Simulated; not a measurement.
# MgH₂O₂: electron bands

A single layer of MgH₂O₂ with a hexagonal cell, 2.8 Å from its lowest to its highest nuclei, with a = 3.431 Å in the plane. The plot shows bands computed with PBE (a plane-wave cutoff of 420 eV and 9 × 9 × 1 k-points). Zero is the top of the valence band.

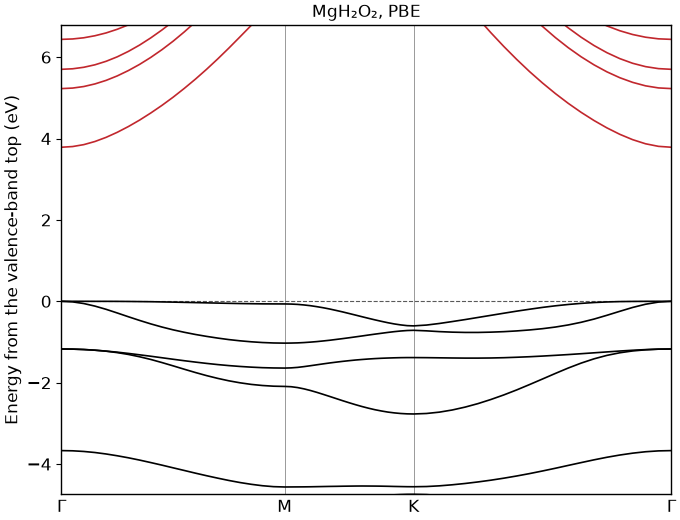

Both band edges lie at Γ on this path. The gap is 3.79 eV and direct on this path, to within 0.01 eV. The uppermost set of filled bands, four in number, spans 2.8 eV on these lines. A gap of 0.9 eV parts them from the next set. PBE as a rule gives too small a gap, so the measured one is probably larger.

| point | highest filled (eV) | lowest empty (eV) | difference (eV) |
| --- | --- | --- | --- |
| Γ | 0.00 | 3.79 | 3.79 |
| M | −0.06 | 7.39 | 7.46 |
| K | −0.60 | 8.43 | 9.03 |

Some of these levels lie outside the frame of the plot.

Cost of the run (SCF and bands, PBE, MgH2O2, 5 atoms, k-mesh 9×9×1, cutoff 420 eV): 4.6 s of wall time on 4 threads of AMD EPYC 7R43 (Zen 3), shared host.
